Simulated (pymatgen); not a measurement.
# Which form of FeHO₂?

FeHO₂ is shown here in two structures: orthorhombic Cmc2₁ with a = 3.070 Å, b = 12.530 Å and c = 3.876 Å, and orthorhombic Pnma with a = 9.951 Å, b = 3.018 Å and c = 4.598 Å. Both patterns are computed, not measured: kinematic X-ray intensities for Cu Kα₁ radiation (1.5406 Å) from 0° to 55°, with the atoms at rest and neutral spherical atoms. Lines under 2 % of the strongest are left out.

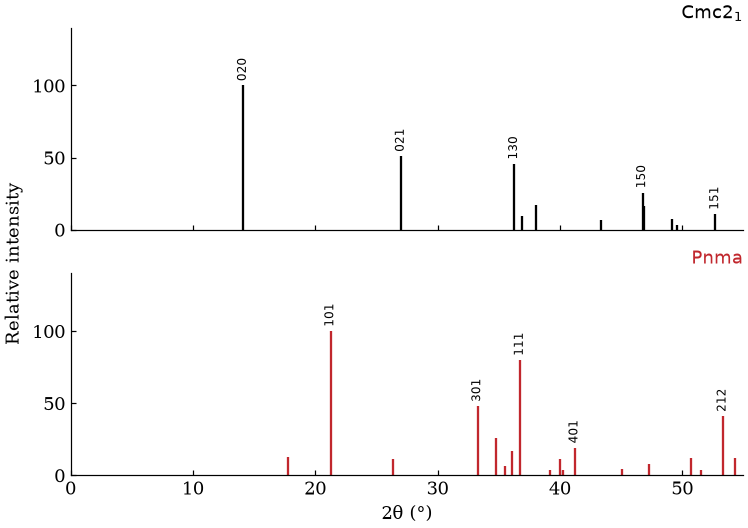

A line at 14.12° (100 %) points to Cmc2₁: Pnma has none within 0.6° of it. A line at 21.27° (100 %) points to Pnma: Cmc2₁ has none within 0.6° of it. The Cmc2₁ form takes 9.3 Å³ an atom, the Pnma form 8.6 Å³. The simulation doesn't tell which of the two is stable.

Run times and hardware (pymatgen, X-ray powder pattern, FeHO2): 2 runs, 1.5 s each, on 1 thread of Arm Neoverse V1, shared host.
